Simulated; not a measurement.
# Optical response of CuO (Tenorite)

What colour and refractive index does CuO (Tenorite) have at this level of theory?

Program: an electronic-structure code. Level of theory: DFT, PBE, plane-wave PAW, default files, scalar-relativistic, independent-particle optical response without local fields. Results are calculated unless marked as measured.

**1. Starting point**

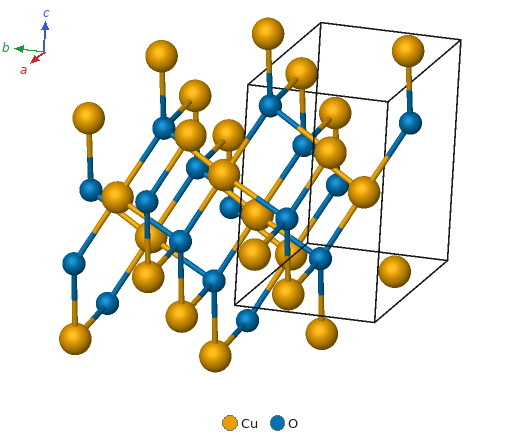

Start, viewed from a free direction; copper orange, oxygen blue. 2×2×1 cells are drawn. This picture shows the conventional cell, with its axes. Bonds to atoms that aren't drawn are left out. Some periodic images of atoms are drawn too.

Structure file:

```cif
data_structure
_symmetry_space_group_name_H-M 'Cc'
_symmetry_Int_Tables_number 9
_cell_length_a 4.6893
_cell_length_b 3.4268
_cell_length_c 5.1321
_cell_angle_alpha 90.000
_cell_angle_beta 99.653
_cell_angle_gamma 90.000
_cell_volume 81.30
loop_
_atom_site_label
_atom_site_type_symbol
_atom_site_symmetry_multiplicity
_atom_site_Wyckoff_symbol
_atom_site_fract_x
_atom_site_fract_y
_atom_site_fract_z
_atom_site_occupancy
Cu1 Cu 4 a 0.25000 0.75320 0.50000 1
O1 O 4 a 0.48850 0.08290 0.75370 1
```

**2. Ground state and bands**

First the ground state: is it a metal or has it a gap?

This step: DFT, PBE, plane-wave PAW, default files, scalar-relativistic, ground state.

input.yaml reads:

```yaml
crystal:
  lattice:
    - [2.34465, -1.7134, 0.0]
    - [2.34465, 1.7134, 0.0]
    - [-0.8605543552, 0.0, 5.0594363927]
  atoms:
    - { symbol: Cu, position: [0.4968, 0.0032, 0.5] }
    - { symbol: Cu, position: [0.0032, 0.4968, 0.0] }
    - { symbol: O, position: [0.4056, 0.5714, 0.7537] }
    - { symbol: O, position: [0.5714, 0.4056, 0.2537] }
kpoints:
  mp_grid: { grid: [8, 8, 5] }
  band_path:
    path:
      - [[0.0, 0.0, 0.0], [-0.5, -0.5, 0.0], [-0.52494629, -0.52494629, 0.32564155], [-0.5, -0.5, 0.5], [-0.63367809, -0.36632191, 0.5]]
      - [[-0.36632191, 0.36632191, 0.5], [0.0, 0.0, 0.5], [-0.47505371, -0.47505371, 0.67435845]]
      - [[-0.5, -0.5, 0.0], [-0.61263141, -0.38736859, 0.0]]
      - [[-0.38736859, 0.38736859, 0.0], [0.0, 0.0, 0.0], [-0.5, 0.0, 0.0]]
      - [[-0.5, 0.0, 0.5], [0.0, 0.0, 0.0]]
    npoints: 6
scf:
  occupations: { method: fermi_dirac, width: 0.05 }
  n_extra_bands: 8
hamiltonian:
  xc: pbe
  pseudopotentials: { kind: paw }
output:
  forces: true
  stress: true
  populations: true
  write_bands: true
  write_density: true
  write_potential: true
  elf: true
  volumetric_format: npy
```

Run with:

```bash
$ dft run input.yaml --threads 4 --pin off --max-ram 8192MiB --backend cpu --events-out ev --progress --plain --runs-dir out
```

Numbers of over 12 decimals in the logs are rounded to 6 here.

The log of the run:

```text
scf.n_extra_bands = 8 over 25 filled bands (N_el = 50.0): the run solves 33 bands
Engine: dft, x86_64-unknown-linux-gnu
Pseudopotentials: kind: paw
Pseudopotential: Cu, paw, valence charge 19, recommended cutoff 420 eV (normal), Cu.paw
Pseudopotential: O, paw, valence charge 6, recommended cutoff 420 eV (normal), O.paw
Functional definition: PBE
  parameter kappa = 0.804
  parameter beta = 0.066725
  exchange = pbe_x(kappa = kappa, mu = beta*pi^2/3)
  correlation = pbe_c(beta = beta)
Crystal: 4 atoms, lattice volume = 40.651 Å³
Basis set: ecut = 420 eV, 789 PW (Γ), exchange–correlation on 40×40×72 points (8 copies of the dense FFT grid, shifted against one another)
Bands: 33, of which v1, the nominal top of the filled ones, is band 25 counted from 1 (24 counted from 0)
Symmetry: 2 space group operations
Space group: Cc (ITA 9), of the structure as read, at distance tolerance 3.4e-5 Å
k-points: 93 of 320 (time reversal used)
Non-local potential: Cu, projectors of the file, l = 0: 3, l = 1: 2, l = 2: 3, l = 3: 1
Non-local potential: O, projectors of the file, l = 0: 2, l = 1: 2, l = 2: 1
PAW form: soft (Blöchl's): semilocal exchange-correlation on the pseudo side does not see the compensation charge
PAW one-centre angular grid: Cu, 590 points (default); XC on 64 Gauss nodes
PAW one-centre angular grid: O, 110 points (default); XC on 64 Gauss nodes
Initial density: superposition of atomic densities (neutral atoms: chi_scale 0, normalization atom), corrected by the library's trained network
Initial wavefunctions: pseudopotential atomic-orbital guess
Functional: x = pbe(κ = 0.804, μ = 0.219515), c = pbe(β = 0.066725)
SCF iter   1: F=—  HF=-14382.318158 eV  |F-HF|=—  |Δ(HF+E_count)|=         —  Δρ=4.97e-3  dr2=2.50e-3  ethr=1.77e-3  ⟨swp⟩=5.7  Hψ=11241  notcnv=0  defer=75
preconditioner: auto → Kerker (q_TF=auto, 2.824 Å⁻¹)  [metal: Δε(μ)=0.054 eV  Ē_g=14.092 eV  σ=0.050 eV  W_gap=0.27  n_scr=20 (ndim 8)  ℏωp=34.0 eV  f_vac=0.000  D(μ)=1.97/eV (n_scr^D=20)]
SCF iter   2: F=—  HF=-14382.317769 eV  |F-HF|=—  |Δ(HF+E_count)|=   3.89e-4  Δρ=2.47e-3  dr2=7.67e-4  ethr=4.99e-6  ⟨swp⟩=2.0  Hψ=5383  notcnv=0  defer=126
SCF iter   3: F=—  HF=-14382.317617 eV  |F-HF|=—  |Δ(HF+E_count)|=   1.52e-4  Δρ=3.72e-4  dr2=4.73e-5  ethr=1.53e-6  ⟨swp⟩=2.1  Hψ=3222  notcnv=0  defer=126
SCF iter   4: F=—  HF=-14382.317620 eV  |F-HF|=—  |Δ(HF+E_count)|=   2.33e-6  Δρ=1.27e-4  dr2=5.96e-6  ethr=9.46e-8  ⟨swp⟩=2.1  Hψ=4428  notcnv=0  defer=126
SCF iter   5: F=—  HF=-14382.317620 eV  |F-HF|=—  |Δ(HF+E_count)|=   9.26e-7  Δρ=3.62e-5  dr2=4.96e-7  ethr=1.19e-8  ⟨swp⟩=2.0  Hψ=4405  notcnv=0  defer=126
SCF iter   6: F=-14382.317621 eV  HF=-14382.317621 eV  |F-HF|=5.76e-9  |Δ(HF+E_count)|=   1.57e-7  Δρ=1.29e-5  dr2=3.23e-8  ethr=2.00e-10  ⟨swp⟩=10.5  Hψ=20090  notcnv=0
SCF 1 converged in 6 iterations: F = -14382.317621 eV  dr2 = 3.23e-8
  greatest PAW one-centre occupation: 1.000 electrons in one spin orbital (limit 2), on the Cu atom at site 1 (counted from 0), in its partial waves of l = 0
NSCF: frozen V_eff on 65 k-points
SCF converged after 6 iterations
Free energy (F): -14382.317621 eV
Harris-Foulkes:  -14382.317621 eV  (|F-HF|=5.76e-9)
Internal energy: -14382.300546 eV  (E = F + TS)
E sigma→0 (E₀):  -14382.309084 eV
Entropy (-TS):   -0.017074 eV (-4.269 meV/atom)
Fermi energy:    12.198563 eV
--- Per-component energies (eV) ---
  E_band       = -856.557682
  E_kinetic    = 943.108410
  E_local      = -9675.825729  (includes V_loc(G=0)·N_el)
  E_nonlocal   = 879.218046
  E_hartree    = 4191.753447
  E_xc         = -323.894028
  E_vxc        = -415.796853  (∫ρ·V_xc dr)
  E_paw        = -3639.828786  (= ΣΔE_a)
  E_vpaw       = -970.784995  (= ΣTr[D̂ρ^β])
  E_aug_tail   = 0.005471  (compensation charges beyond the density's cutoff)
  E_ewald      = -6756.837377
  E_smearing   = -0.017074  (= −TS)
  E_closure    = -0.000000  (closes the sum)
  Σ components = -14382.317621   (vs F -14382.317621, Δ=0.00e0)
--- Forces (eV/Å), atoms counted from 1 ---
  atom   1  Cu    -0.62764363    -0.34816836     0.24185202
  atom   2  Cu    -0.62764363     0.34816836     0.24185202
  atom   3  O      0.62764463    -0.30999917    -0.24184705
  atom   4  O      0.62764463     0.30999917    -0.24184705
  max |Σ_I F_I| component: 9.93e-6 eV/Å
--- Stress (GPa, compression-positive) ---
        5.505600       0.000000      -1.701493
        0.000000       6.736244       0.000000
       -1.701503       0.000000       4.902662
  P = ⅓ Tr σ = 5.7148 GPa (57.148 kbar)
--- Band table (eV; the first three rows and the last of 93) ---
  k-point 0: bands = [... 21 lower, 9.9883, 10.0704, 10.5487, 12.4061, 13.1113, 13.8698, 18.1952, 20.3016, ... 4 higher]
  k-point 1: bands = [... 21 lower, 10.1185, 10.3588, 10.4516, 12.3746, 12.9643, 14.4040, 17.6294, 21.1447, ... 4 higher]
  k-point 2: bands = [... 21 lower, 10.0907, 10.6011, 10.7192, 12.3469, 12.6106, 15.5074, 16.6339, 22.8538, ... 4 higher]
  k-point 92: bands = [... 21 lower, 10.4766, 10.8638, 10.9559, 11.5141, 12.1590, 16.8237, 17.9780, 20.8054, ... 4 higher]
--- Löwdin populations: 4 sites ---
  site symbol       q [e]
     0     Cu     17.9977
     1     Cu     17.9977
     2      O      6.8927
     3      O      6.8927
  spilling = 0.004383 (of n_electrons = 50.000000)
```

The job ended after 4.1 s (4 threads of AMD EPYC 9R14 (Zen 4), shared host; peak memory 0.44 GiB).

Reading the cycles: dr2 is the Hartree energy of the density residual (eV), the measure of convergence; HF is the Harris–Foulkes estimate of the energy, which meets the free energy F at convergence.

This run has no spin polarisation, although Cu can carry a moment.

Read-outs, printed or worked out from the files:

```
free energy         : -14382.3176 eV
Fermi energy        : 12.20 eV
electrons           : 50
symmetry operations : 2
pressure            : 5.715 GPa
volume              : 40.65 Å³
gap on the path     : 0 eV
```

There are states at the Fermi level within the smearing, so the occupations stay smeared and the carriers get a Drude term. The cell is left with a pressure of 5.7 GPa and forces up to 0.76 eV/Å, as it stands unrelaxed at this level.

The electronic bands at the labelled points (eV, zero at the Fermi level; # counts the bands kept):

| point | #12 | #13 | #14 | #15 | #16 | #17 | #18 | #19 |
| --- | --- | --- | --- | --- | --- | --- | --- | --- |
| Γ | -2.21 | -2.13 | -1.65 | 0.21 | 0.91 | 1.67 | 6.00 | 8.10 |
| Y | -2.11 | -1.66 | -1.22 | -0.65 | 1.06 | 3.33 | 7.00 | 8.49 |
| F | -1.84 | -1.33 | -1.32 | -0.66 | 0.19 | 4.22 | 6.11 | 8.66 |
| L | -1.65 | -1.30 | -1.30 | -0.41 | -0.41 | 5.18 | 5.18 | 8.95 |
| I | -1.80 | -1.48 | -1.48 | -0.28 | -0.28 | 5.82 | 5.82 | 9.04 |
| jump to I1 | -1.80 | -1.48 | -1.48 | -0.28 | -0.28 | 5.82 | 5.82 | 9.04 |
| Z | -2.23 | -1.48 | -1.48 | 0.24 | 0.24 | 3.88 | 3.88 | 11.63 |
| F1 | -1.84 | -1.33 | -1.32 | -0.66 | 0.19 | 4.22 | 6.11 | 8.66 |
| jump to Y | -2.11 | -1.66 | -1.22 | -0.65 | 1.06 | 3.33 | 7.00 | 8.49 |
| X1 | -2.00 | -1.40 | -1.33 | -1.28 | 0.89 | 4.84 | 7.15 | 7.64 |
| jump to X | -2.00 | -1.40 | -1.33 | -1.28 | 0.89 | 4.84 | 7.15 | 7.64 |
| Γ | -2.21 | -2.13 | -1.65 | 0.21 | 0.91 | 1.67 | 6.00 | 8.10 |
| N | -1.59 | -1.49 | -1.39 | -0.04 | 0.29 | 4.85 | 6.26 | 6.90 |
| jump to M | -2.14 | -1.72 | -1.59 | -0.10 | 0.73 | 5.09 | 6.47 | 8.05 |
| Γ | -2.21 | -2.13 | -1.65 | 0.21 | 0.91 | 1.67 | 6.00 | 8.10 |

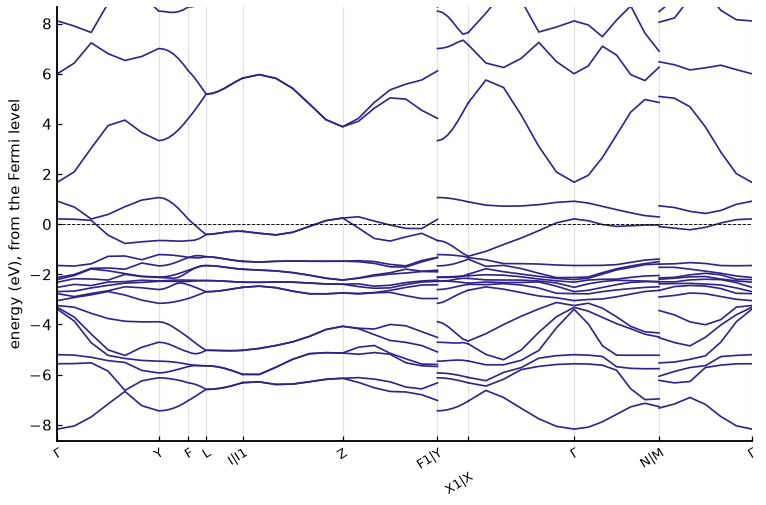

Electronic bands along the path.

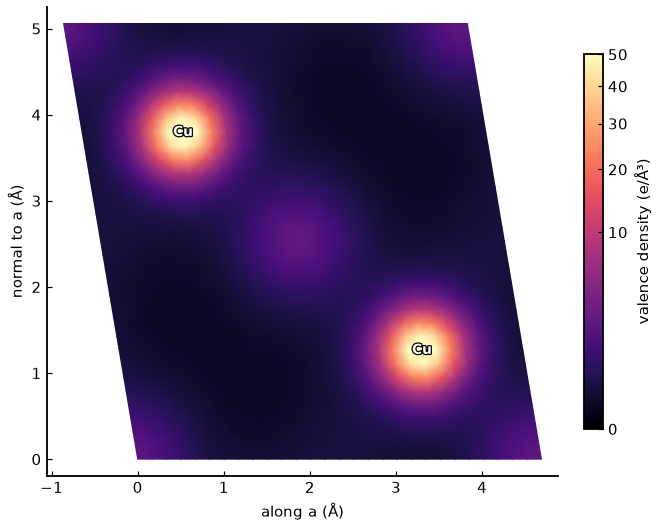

Valence density in the ac plane of the conventional cell at fractional y = 0.247, with atoms of Cu within 0.2 Å of it. It is the smooth field of the valence electrons, not physical close to the nuclei. The map starts off the cell's origin, so that atoms lie inside it. The colour scale is stretched toward low values.

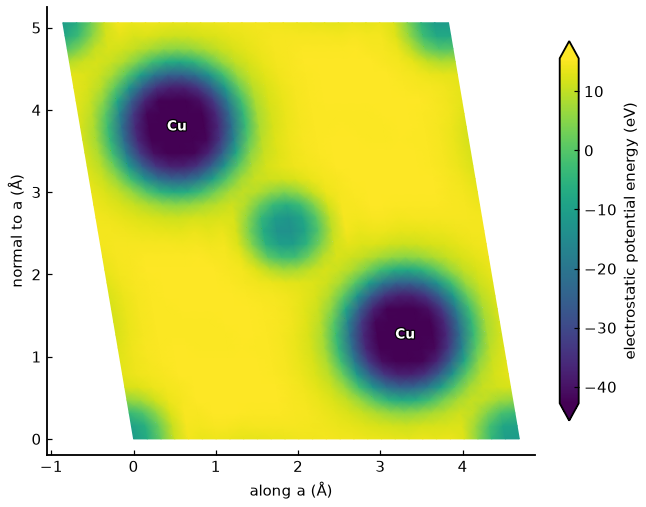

Electrostatic potential energy in the ac plane of the conventional cell at fractional y = 0.247, with atoms of Cu within 0.2 Å of it. With pseudopotentials it is smooth inside the atoms' cores, unlike the true potential. The map starts off the cell's origin, so that atoms lie inside it.

(Continued in part 2 of 2.)

[Logs are printed without paths, hosts, clocks, repeated set-up lines and the standing remarks that a program may print on its own settings, such as how far it seeks lower states.]

[Hosts, paths, dates, database ids (printed as entryN), source tags and the programs' standing remarks are cut or masked in the printed files.]
